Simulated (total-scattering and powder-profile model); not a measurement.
# Ba₂MgGe₂O₇: one structure, two pair distribution functions

Ba₂MgGe₂O₇ (space group P4̄2₁m, No. 113), a = 8.408 Å and c = 5.584 Å (computed by DFT). Both functions were computed from this structure, cut at Q = 30 Å⁻¹.

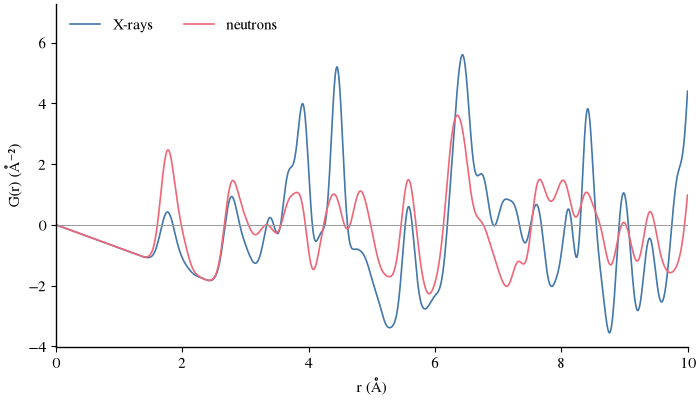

Every pair of atoms contributes at the same distance to both curves, but not with the same weight, since it counts by the product of what both atoms scatter. Ba–Ba pairs, nearest at 3.92 Å, have a weight of 7.59 with X-rays and 0.70 with neutrons (1 would be a pair of average scatterers). X-rays weigh atoms by their electrons (Ba 56, Ge 32, Mg 12 and O 8), neutrons by nuclear scattering lengths (Ba 5.1 fm, Ge 8.2 fm, Mg 5.4 fm and O 5.8 fm). Whether Ba₂MgGe₂O₇ takes this structure at room conditions isn't tested here.
